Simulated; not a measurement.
# SiO2 (P3_121): V_Si (site 1), q = −2

One charge state (−2) of a vacancy in SiO2 (P3_121), run in a cell of 36 host atoms with 1 Si taken out.

Main program and level: unnamed code; plane-wave PAW DFT, r2SCAN; relaxation and single points of a defect supercell at fixed charge in a uniform background.

**1. The starting structure**

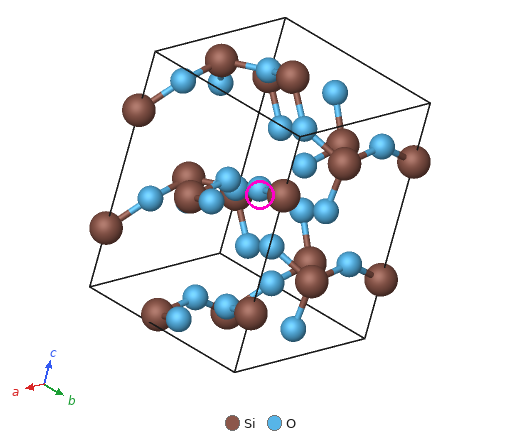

The cell as given, from a free direction (silicon brown, oxygen blue). A ring marks the centre wherever it is empty. Some periodic images of atoms are drawn too.

The cell holds 35 atoms: 11 Si and 24 O. Its edges and angles: a = 7.318 Å, b = 7.318 Å, c = 9.842 Å, α = 70.4°, β = 70.4°, γ = 71.2°. It derives from SiO2 (space group P3_121). Nearest the centre at fractional (0.500, 0.500, 0.516): O34 at 1.61 Å, O27 at 1.61 Å, O14 at 1.62 Å, O7 at 1.62 Å, Si23 at 3.06 Å, Si20 at 3.06 Å, Si5 at 3.06 Å, Si4 at 3.06 Å. The cell carries charge −2.

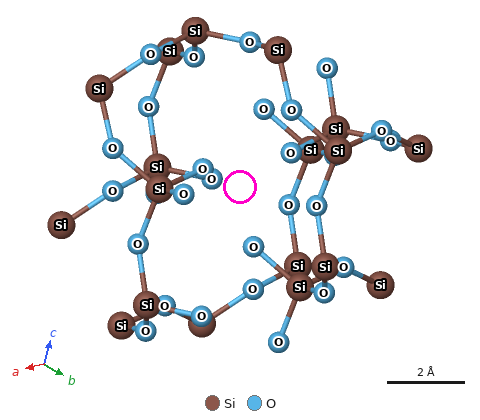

The atoms within 5 Å of the centre. A ring marks the centre wherever it is empty.

Coordinates:

```xyz
35
Lattice="-2.4606 4.2618 5.4165 4.9211 0.0000 5.4165 4.9211 8.5236 0.0000" Properties=species:S:1:pos:R:3 pbc="T T T"
Si    1.3066    2.2631    0.0000
Si    1.3066    2.2631    5.4165
Si    3.7672    1.9987    3.6110
Si    1.3066    6.2605    3.6110
Si    4.7684    4.2618    7.2220
Si   -0.1527    4.2618    7.2220
O     2.7678    6.0228    4.2497
O     2.7678    6.0228    9.6663
O     5.7029    3.6474    6.0552
O     0.7818    3.6474    6.0552
O     3.8320    3.1152    2.4442
O     3.8320    3.1152    7.8608
O     1.3715    1.1466    1.1668
O     3.8320    5.4084    6.5833
O     0.7818    4.8762    2.9723
O     0.7818    4.8762    8.3889
O     2.7678    2.5008    4.7778
O     0.3072    6.7626    4.7778
Si    3.7672    6.5249    0.0000
Si    6.2277    6.2605    3.6110
Si    3.7672   10.5223    3.6110
Si    7.2290    8.5236    7.2220
Si    2.3079    8.5236    7.2220
O     5.2283   10.2846    4.2497
O     5.2283   10.2846    9.6663
O     8.1635    7.9092    6.0552
O     3.2424    7.9092    6.0552
O     6.2926    7.3770    2.4442
O     6.2926    7.3770    7.8608
O     3.8320    5.4084    1.1668
O     6.2926    9.6702    6.5833
O     3.2424    9.1380    2.9723
O     3.2424    9.1380    8.3889
O     5.2283    6.7626    4.7778
O     2.7678   11.0244    4.7778
```

The host's dielectric constants go in as inputs: (2.49, 2.49, 2.52) for the electrons alone, (4.64, 4.64, 4.86) with the ions, computed on the host (DFPT, PBEsol, on the r2SCAN cell), and a cell off the functional's own equilibrium shifts the ionic part.

The cell's shortest repeat is 7.3 Å.

**2. Relaxation, r2SCAN**

Each atom starts 0.05 Å or so off its site in a random direction. Forces are taken at one point at (¼, ¼, ¼). The cell holds 2 electrons more than the neutral one, with a uniform background that keeps it neutral on the whole.

A first try with fixed occupations did not converge (100 cycles in all, 27 s). This run has a Fermi–Dirac width of 0.01 eV.

Input file qm2.relax_smeared/input.yaml:

```yaml
crystal:
  lattice:
    - [-2.46055103, 4.2617994, 5.41653476]
    - [4.92110207, 0.0, 5.41653476]
    - [2.46055103, 4.2617994, 0.0]
  atoms:
    - { symbol: Si, position: [0.0, 0.0, 0.53102872] }
    - { symbol: Si, position: [0.5, 0.5, 0.03102872] }
    - { symbol: Si, position: [0.06781898, 0.59884769, 0.40115231] }
    - { symbol: Si, position: [0.56781898, 0.09884769, 0.90115231] }
    - { symbol: Si, position: [0.43218102, 0.90115231, 0.56781898] }
    - { symbol: Si, position: [0.93218102, 0.40115231, 0.06781898] }
    - { symbol: O, position: [0.46437959, 0.32020465, 0.94883341] }
    - { symbol: O, position: [0.96437959, 0.82020465, 0.44883341] }
    - { symbol: O, position: [0.19347781, 0.92443976, 0.66234724] }
    - { symbol: O, position: [0.69347781, 0.42443976, 0.16234724] }
    - { symbol: O, position: [0.01901895, 0.43223195, 0.711943] }
    - { symbol: O, position: [0.51901895, 0.93223195, 0.211943] }
    - { symbol: O, position: [0.03562041, 0.17979535, 0.23341764] }
    - { symbol: O, position: [0.53562041, 0.67979535, 0.73341764] }
    - { symbol: O, position: [0.48098105, 0.06776805, 0.6631939] }
    - { symbol: O, position: [0.98098105, 0.56776805, 0.1631939] }
    - { symbol: O, position: [0.30652219, 0.57556024, 0.28026481] }
    - { symbol: O, position: [0.80652219, 0.07556024, 0.78026481] }
  supercell: [1, 1, 2]
  defects: [{ vacancy: 19 }]
total_charge: -2
basis:
  ecutwfc: 500
  xc_grid: 2
hamiltonian:
  xc: r2scan
  pseudopotentials: { kind: paw, paw: { folder: soft_1 } }
kpoints:
  mp_grid: { grid: [1, 1, 1], shift: [0.25, 0.25, 0.25] }
scf:
  occupations: { method: fermi_dirac, width: 0.01 }
  max_iter: 100
output:
  forces: true
  charged_corrections: { epsilon: [2.49, 2.49, 2.52], static_epsilon: [4.64, 4.64, 4.86] }
relax:
  f_tol: 0.02
  max_steps: 80
  random_displacement: { amplitude: 0.05, seed: 7606 }
checkpoint:
  write: "../qm2.relax_smeared.run"
  compress: false
  write_wavefunctions: true
  write_every: 100000
```

The run is started by

```sh
> dft run input.yaml --threads 4 --pin off --max-ram 7536MiB --backend cpu --events-out ev --progress --plain --runs-dir out
```

Numbers of over 12 decimals in the logs are rounded to 6 here.

The program printed:

```text
[... repeated set-up lines and file paths are left out, and long positions are rounded to six places ...]
Engine: dft, x86_64-unknown-linux-gnu
Pseudopotentials: kind: paw
Pseudopotential: Si, paw, valence charge 4, recommended cutoff 500 eV (meta_gga), soft_1/Si.paw
Pseudopotential: O, paw, valence charge 6, recommended cutoff 500 eV (meta_gga), soft_1/O.paw
Functional definition: r2SCAN
  parameter k0 = 0.174
  parameter k1 = 0.065
  parameter a1 = 4.9479
  exchange = r2scan_x(k0 = k0, k1 = k1, a1 = a1)
  correlation = r2scan_c
Crystal: 35 atoms, lattice volume = 454.399 Å³
Basis set: ecut = 500 eV, 11545 PW (Γ), exchange–correlation on 108×108×144 points (8 copies of the dense FFT grid, shifted against one another)
Bands: 130, of which v1, the nominal top of the filled ones, is band 95 counted from 1 (94 counted from 0)
Symmetry: 1 space group operations
k-points: 1
Non-local potential: Si, projectors of the file, l = 0: 2, l = 1: 2, l = 2: 1
Non-local potential: O, projectors of the file, l = 0: 2, l = 1: 2, l = 2: 1
PAW form: soft (Blöchl's): semilocal exchange-correlation on the pseudo side does not see the compensation charge
PAW frozen core: Si, regenerated for the run's functional (the file was generated under x = pbe(κ = 0.804, μ = 0.219515), c = pbe(β = 0.066725))
PAW frozen core: O, regenerated for the run's functional (the file was generated under x = pbe(κ = 0.804, μ = 0.219515), c = pbe(β = 0.066725))
PAW one-centre angular grid: Si, 302 points (default); XC on 160 Gauss nodes
PAW one-centre angular grid: O, 302 points (default); XC on 160 Gauss nodes
Initial density: superposition of atomic densities (chi_scale 0.1, normalization cell, long waves kept (reshape's long-wave potential 0.33 eV rms))
Initial wavefunctions: pseudopotential atomic-orbital guess
Functional: x = r2scan, c = r2scan; τ floored in thin density (d = 2e-4 eV/Å³)
SCF iter   1: F=—  HF=-20703.395500 eV  |F-HF|=—  |Δ(HF+E_count)|=         —  Δρ=1.15e-1  dr2=5.82e1  dr2_τ=7.01e0  ethr=3.10e-3  ⟨swp⟩=6.0  Hψ=581  notcnv=0  defer=19
preconditioner: auto → LDOS  [insulator: Δε(μ)=0.103 eV  Ē_g=18.326 eV  σ=0.010 eV  W_gap=0.99  n_scr=102 (ndim 8)  ℏωp=24.0 eV  f_vac=0.012  D(μ)=2.33/eV (n_scr^D=6)  ε∞_Penn≈2.7  β→1.0]
SCF iter   2: F=—  HF=-20721.564234 eV  |F-HF|=—  |Δ(HF+E_count)|=    1.82e1  Δρ=1.67e-1  dr2=9.67e1  dr2_τ=7.73e0  ethr=3.10e-3  ⟨swp⟩=6.0  Hψ=440  notcnv=0  defer=25
SCF iter   3: F=—  HF=-20696.939174 eV  |F-HF|=—  |Δ(HF+E_count)|=    2.46e1  Δρ=6.40e-2  dr2=1.81e1  dr2_τ=9.20e-1  ethr=3.10e-3  ⟨swp⟩=4.0  Hψ=329  notcnv=0  defer=29
SCF iter   4: F=—  HF=-20695.641424 eV  |F-HF|=—  |Δ(HF+E_count)|=    1.30e0  Δρ=4.97e-2  dr2=1.13e1  dr2_τ=5.49e-1  ethr=3.10e-3  ⟨swp⟩=2.0  Hψ=231  notcnv=0  defer=29
SCF iter   5: F=—  HF=-20696.038804 eV  |F-HF|=—  |Δ(HF+E_count)|=   3.97e-1  Δρ=5.14e-2  dr2=1.12e1  dr2_τ=6.08e-1  ethr=3.10e-3  ⟨swp⟩=2.0  Hψ=181  notcnv=0  defer=29
SCF iter   6: F=—  HF=-20695.996767 eV  |F-HF|=—  |Δ(HF+E_count)|=   4.20e-2  Δρ=4.45e-2  dr2=1.19e1  dr2_τ=6.04e-1  ethr=3.10e-3  ⟨swp⟩=2.0  Hψ=151  notcnv=0  defer=29
SCF iter   7: F=—  HF=-20695.987104 eV  |F-HF|=—  |Δ(HF+E_count)|=   9.66e-3  Δρ=4.87e-2  dr2=1.12e1  dr2_τ=5.54e-1  ethr=3.10e-3  ⟨swp⟩=2.0  Hψ=110  notcnv=0  defer=29
SCF iter   8: F=—  HF=-20695.633774 eV  |F-HF|=—  |Δ(HF+E_count)|=   3.53e-1  Δρ=3.85e-2  dr2=6.90e0  dr2_τ=1.40e-1  ethr=3.10e-3  ⟨swp⟩=1.0  Hψ=150  notcnv=0  defer=29
SCF iter   9: F=—  HF=-20695.473231 eV  |F-HF|=—  |Δ(HF+E_count)|=   1.61e-1  Δρ=1.74e-2  dr2=9.61e-1  dr2_τ=4.35e-2  ethr=3.10e-3  ⟨swp⟩=1.0  Hψ=101  notcnv=0  defer=29
SCF iter  10: F=—  HF=-20695.441505 eV  |F-HF|=—  |Δ(HF+E_count)|=   3.17e-2  Δρ=8.85e-3  dr2=2.13e-1  dr2_τ=1.03e-2  ethr=5.06e-4  ⟨swp⟩=1.0  Hψ=101  notcnv=0  defer=29
SCF iter  11: F=—  HF=-20695.464247 eV  |F-HF|=—  |Δ(HF+E_count)|=   2.27e-2  Δρ=1.76e-2  dr2=1.40e0  dr2_τ=5.42e-2  ethr=1.12e-4  ⟨swp⟩=2.0  Hψ=110  notcnv=0  defer=29  recentre
SCF iter  12: F=—  HF=-20695.440017 eV  |F-HF|=—  |Δ(HF+E_count)|=   2.42e-2  Δρ=7.04e-3  dr2=1.93e-1  dr2_τ=6.74e-3  ethr=1.12e-4  ⟨swp⟩=1.0  Hψ=150  notcnv=0  defer=29
SCF iter  13: F=—  HF=-20695.433039 eV  |F-HF|=—  |Δ(HF+E_count)|=   6.98e-3  Δρ=3.44e-3  dr2=6.87e-2  dr2_τ=2.79e-3  ethr=1.01e-4  ⟨swp⟩=1.0  Hψ=101  notcnv=0  defer=29
SCF iter  14: F=—  HF=-20695.432153 eV  |F-HF|=—  |Δ(HF+E_count)|=   8.87e-4  Δρ=1.76e-3  dr2=1.37e-2  dr2_τ=7.72e-4  ethr=3.62e-5  ⟨swp⟩=1.0  Hψ=101  notcnv=0  defer=29
SCF iter  15: F=—  HF=-20695.432283 eV  |F-HF|=—  |Δ(HF+E_count)|=   1.30e-4  Δρ=2.37e-3  dr2=2.68e-2  dr2_τ=1.11e-3  ethr=7.19e-6  ⟨swp⟩=1.0  Hψ=101  notcnv=0  defer=29
SCF iter  16: F=—  HF=-20695.432116 eV  |F-HF|=—  |Δ(HF+E_count)|=   1.66e-4  Δρ=8.15e-4  dr2=1.01e-3  dr2_τ=1.33e-4  ethr=7.19e-6  ⟨swp⟩=1.0  Hψ=101  notcnv=0  defer=29
SCF iter  17: F=—  HF=-20695.431650 eV  |F-HF|=—  |Δ(HF+E_count)|=   4.67e-4  Δρ=5.14e-4  dr2=1.08e-3  dr2_τ=6.38e-5  ethr=5.30e-7  ⟨swp⟩=2.0  Hψ=102  notcnv=0  defer=29
SCF iter  18: F=—  HF=-20695.431658 eV  |F-HF|=—  |Δ(HF+E_count)|=   8.47e-6  Δρ=1.89e-4  dr2=1.10e-4  dr2_τ=8.99e-6  ethr=5.30e-7  ⟨swp⟩=1.0  Hψ=101  notcnv=0  defer=29
SCF iter  19: F=—  HF=-20695.431674 eV  |F-HF|=—  |Δ(HF+E_count)|=   1.58e-5  Δρ=2.12e-4  dr2=1.34e-4  dr2_τ=4.49e-6  ethr=5.80e-8  ⟨swp⟩=1.0  Hψ=101  notcnv=0  defer=29
SCF iter  20: F=—  HF=-20695.431680 eV  |F-HF|=—  |Δ(HF+E_count)|=   5.66e-6  Δρ=1.32e-4  dr2=7.66e-5  dr2_τ=2.62e-6  ethr=5.80e-8  ⟨swp⟩=1.0  Hψ=101  notcnv=0  defer=29
SCF iter  21: F=-20695.431676 eV  HF=-20695.431680 eV  |F-HF|=3.63e-6  |Δ(HF+E_count)|=   2.92e-8  Δρ=3.62e-5  dr2=5.26e-6  dr2_τ=2.49e-7  ethr=5.26e-9  ⟨swp⟩=3.0  Hψ=388  notcnv=0
SCF 1 converged in 21 iterations: F = -20695.431676 eV  dr2 = 5.26e-6
  greatest PAW one-centre occupation: 0.885 electrons in one spin orbital (limit 2), on the O atom at site 6 (counted from 0), in its partial waves of l = 0
relax step   1: F+E_penalty+E_count = -20695.43167600 eV  Δ(F+E_penalty+E_count) = +0.000e0 eV  max|allowed force component| = 5.036e0 eV/Å  Δτ_max = 0.0000 Å  (21 SCF iters, dr2 threshold 1.00e-5 eV, accepted)
[... the SCF cycles and remarks between the steps are left out from here to the last step ...]
relax step   2: F+E_penalty+E_count = -20696.88716211 eV  Δ(F+E_penalty+E_count) = -1.455e0 eV  max|allowed force component| = 2.975e0 eV/Å  Δτ_max = 0.1312 Å  (18 SCF iters, dr2 threshold 1.00e-4 eV, accepted)
relax step   3: F+E_penalty+E_count = -20698.04850465 eV  Δ(F+E_penalty+E_count) = -1.161e0 eV  max|allowed force component| = 2.861e-1 eV/Å  Δτ_max = 0.2000 Å  (22 SCF iters, dr2 threshold 1.00e-4 eV, accepted)
[...]
SCF iter  11: F=-20698.121078 eV  HF=-20698.121078 eV  |F-HF|=7.84e-8  |Δ(HF+E_count)|=   2.32e-9  Δρ=4.08e-6  dr2=9.32e-8  dr2_τ=1.82e-9  ethr=5.26e-11  ⟨swp⟩=4.0  Hψ=393  notcnv=0
SCF 11 converged in 11 iterations: F = -20698.121078 eV  dr2 = 9.32e-8
relax step  11: F+E_penalty+E_count = -20698.12107814 eV  Δ(F+E_penalty+E_count) = -2.071e-4 eV  max|allowed force component| = 1.283e-2 eV/Å  Δτ_max = 0.0105 Å  (11 SCF iters, accepted)
NSCF: frozen V_eff on 1 k-points
the band table was solved once a step of the walk had ended and its energy, with any forces and stress, was formed, with the checks that follow a solve (732 applications of the Hamiltonian). They found nothing against the state; [...]
iter 1 solved again at ethr=5.03e-11 eV; its pass at ethr=3.10e-3 eV (dr2=9.56e-8 eV) is discarded
SCF iter   1: F=—  HF=-20698.121078 eV  |F-HF|=—  |Δ(HF+E_count)|=         —  Δρ=4.08e-6  dr2=9.33e-8  dr2_τ=1.82e-9  ethr=5.03e-11  ⟨swp⟩=1.0  Hψ=363  notcnv=0
SCF iter   2: F=-20698.121078 eV  HF=-20698.121078 eV  |F-HF|=3.06e-8  |Δ(HF+E_count)|=   1.05e-9  Δρ=3.04e-6  dr2=3.94e-8  dr2_τ=1.89e-9  ethr=4.91e-11  ⟨swp⟩=4.0  Hψ=381  notcnv=0
SCF 12 converged in 2 iterations: F = -20698.121078 eV  dr2 = 3.94e-8
NSCF: frozen V_eff on 1 k-points
the band table was solved once a step of the walk had ended and its energy, with any forces and stress, was formed, with the checks that follow a solve (543 applications of the Hamiltonian). They found nothing against the state; [...]
SCF converged after 2 iterations
Free energy (F): -20698.121078 eV
Harris-Foulkes:  -20698.121078 eV  (|F-HF|=3.06e-8)
Internal energy: -20698.114048 eV  (E = F + TS)
E sigma→0 (E₀):  -20698.117563 eV
Entropy (-TS):   -0.007031 eV (-0.201 meV/atom)
Fermi energy:    2.938545 eV
--- Per-component energies (eV) ---
  E_band       = -1013.800181
  E_kinetic    = 4656.972302
  E_local      = -11682.150010  (includes V_loc(G=0)·N_el)
  E_nonlocal   = 1479.500102
  E_hartree    = 4269.307285
  E_xc         = -2317.907795
  E_vxc        = -3075.581994  (∫ρ·V_xc dr)
  E_paw        = -9678.264895  (= ΣΔE_a)
  E_vpaw       = -1125.415320  (= ΣTr[D̂ρ^β])
  E_aug_tail   = 0.006736  (compensation charges beyond the density's cutoff)
  E_vtau       = 194.254295  (kinetic-family band-sum trace: ∫τ·v_τ [+ j·A + Jᵃ·Aᵃ] dr)
  E_ewald      = -7423.970422
  E_core_change = -1.607351  (= ΣΔE_core)
  E_smearing   = -0.007031  (= −TS)
  E_closure    = -0.000000  (closes the sum)
  E_deformation_potential = -22.594436  (in the stress; not in F)
  Σ components = -20698.121078   (vs F -20698.121078, Δ=0.00e0)
--- Forces (eV/Å), atoms counted from 1 ---
  atom   1  Si     0.00818855    -0.00107642    -0.00202825
  atom   2  Si     0.00614429    -0.00262949     0.01283629
  atom   3  Si     0.00207405    -0.00157927    -0.00543962
  atom   4  Si     0.01050641    -0.00279761     0.00235315
  atom   5  Si     0.00450598     0.00381787    -0.00710908
  atom   6  Si    -0.00756687     0.00175294     0.00490418
  atom   7  O     -0.00560174     0.00546226    -0.00228416
  atom   8  O     -0.00479486     0.00048056     0.00180004
  atom   9  O     -0.00703074     0.00170808     0.00264768
  atom  10  O      0.00410914    -0.00259220    -0.00388623
  atom  11  O     -0.00419514     0.00201651     0.00098343
  atom  12  O     -0.00071615    -0.00225029    -0.00096298
  atom  13  O     -0.00123587     0.00338730     0.00047464
  atom  14  O     -0.00388377    -0.00298287     0.00205925
  atom  15  O      0.00206895    -0.00270074    -0.00647754
  atom  16  O     -0.00027662     0.00009893     0.00124461
  atom  17  O      0.00199847     0.00041902    -0.00066625
  atom  18  O     -0.00687543    -0.00133318     0.00337391
  atom  19  Si    -0.00213005    -0.00110199    -0.00361422
  atom  20  Si    -0.00319873    -0.00638935    -0.00685680
  atom  21  Si     0.00414188     0.00121289     0.00194996
  atom  22  Si    -0.00596497    -0.00467827    -0.00059178
  atom  23  Si     0.00296175    -0.00074986     0.00268062
  atom  24  O     -0.00366015     0.00155961    -0.00631777
  atom  25  O      0.00495036    -0.00017730     0.00073664
  atom  26  O      0.00262847    -0.00247833    -0.00063406
  atom  27  O     -0.00494221     0.00535020     0.00229938
  atom  28  O      0.00089272     0.00514097    -0.00179188
  atom  29  O      0.00344275    -0.00224450     0.00218423
  atom  30  O      0.00053827    -0.00083305    -0.00126155
  atom  31  O      0.00001807     0.00674253    -0.00590774
  atom  32  O      0.00498119    -0.00256808     0.00079730
  atom  33  O      0.00269339     0.00205292     0.00593497
  atom  34  O     -0.00604575    -0.00143326     0.00480031
  atom  35  O      0.00059114     0.00096168     0.00141727
  max |Σ_I F_I| component: 6.83e-4 eV/Å
--- Charged-cell corrections in eV (Makov–Payne, q = -2.000 e, ε = [4.640, 4.640, 4.860]) ---
  F (periodic)     = -20698.121078  (uncorrected; the corrections below are reported, never added to it)
  E_corr1          = +2.225585  (monopole, q²α_M/2ε̄L, of the cell on which ε is isotropic)
  F Makov-Payne    = -20695.895493  (F + E_corr1; no measured alignment; for a localised charge, not one spread in a band: unchecked)
  no potential alignment in this run, which stands beside a crystal: run the host's input off dft write-host-input, and read the two finished runs by dft place-levels (neither reads a slab, a wire or a sheet, whose cell leaves a vacuum)
--- Band table (eV) ---
  k-point 0: bands = ["-19.0708", "-18.6982", "-18.4415", "-18.4108", [... 122 left out ...] "14.0260", "14.0687", "14.2435", "14.3907"]
--- Relaxed structure (11 steps of the walk, 9 accepted, 0 SCFs on fresh bases) ---
  F+E_penalty+E_count = -20698.12107814 eV   max|allowed force component| = 1.283e-2 eV/Å
  atoms:
    - { symbol: Si, position: [0.003108, 0.000103, 0.267950] }
    - { symbol: Si, position: [0.494890, 0.504050, 0.014660] }
    - { symbol: Si, position: [0.061179, 0.597274, 0.207766] }
    - { symbol: Si, position: [0.565021, 0.103717, 0.446556] }
    - { symbol: Si, position: [0.447712, 0.874167, 0.279729] }
    - { symbol: Si, position: [0.929700, 0.403813, 0.033937] }
    - { symbol: O, position: [0.433822, 0.321666, 0.453391] }
    - { symbol: O, position: [0.967682, 0.823725, 0.222008] }
    - { symbol: O, position: [0.202009, 0.920083, 0.326760] }
    - { symbol: O, position: [0.691742, 0.423959, 0.076735] }
    - { symbol: O, position: [0.012708, 0.436327, 0.363485] }
    - { symbol: O, position: [0.508975, 0.941717, 0.096432] }
    - { symbol: O, position: [0.032543, 0.182462, 0.118346] }
    - { symbol: O, position: [0.569893, 0.655256, 0.336623] }
    - { symbol: O, position: [0.506942, 0.035141, 0.328188] }
    - { symbol: O, position: [0.975487, 0.567035, 0.087188] }
    - { symbol: O, position: [0.300701, 0.572299, 0.141101] }
    - { symbol: O, position: [0.809037, 0.076047, 0.391066] }
    - { symbol: Si, position: [-0.004225, 0.002801, 0.763899] }
    - { symbol: Si, position: [0.077477, 0.609130, 0.700273] }
    - { symbol: Si, position: [0.562858, 0.107774, 0.943568] }
    - { symbol: Si, position: [0.427022, 0.906138, 0.780577] }
    - { symbol: Si, position: [0.927783, 0.400322, 0.544816] }
    - { symbol: O, position: [0.458736, 0.327259, 0.971362] }
    - { symbol: O, position: [0.939092, 0.826082, 0.733913] }
    - { symbol: O, position: [0.187602, 0.925168, 0.833367] }
    - { symbol: O, position: [0.702163, 0.389461, 0.616557] }
    - { symbol: O, position: [0.019443, 0.437594, 0.857125] }
    - { symbol: O, position: [0.524515, 0.937111, 0.605690] }
    - { symbol: O, position: [0.053503, 0.174475, 0.613868] }
    - { symbol: O, position: [0.529194, 0.688741, 0.870848] }
    - { symbol: O, position: [0.470884, 0.075056, 0.829218] }
    - { symbol: O, position: [0.991343, 0.567375, 0.584172] }
    - { symbol: O, position: [0.299080, 0.630275, 0.652166] }
    - { symbol: O, position: [0.802875, 0.084595, 0.888363] }
```

It took 76 s on 4 threads of AMD EPYC 7B13 (Zen 3), shared host; peak memory 0.92 GiB; 4.6 min of CPU time.

(Continued in part 2 of 2.)

[Logs are printed without paths, hosts, clocks, repeated set-up lines and the standing remarks that a program may print on its own settings, such as how far it seeks lower states.]

[Hosts, paths, dates, database ids (printed as entryN), source tags and the programs' standing remarks are cut or masked in the printed files.]

[A defect's name tells the site on which it was built; relaxed atoms can leave that site.]

[For some hosts the program warned that the k-mesh of the response run may be too coarse for force constants and the static dielectric constant; such warnings are not shown here.]
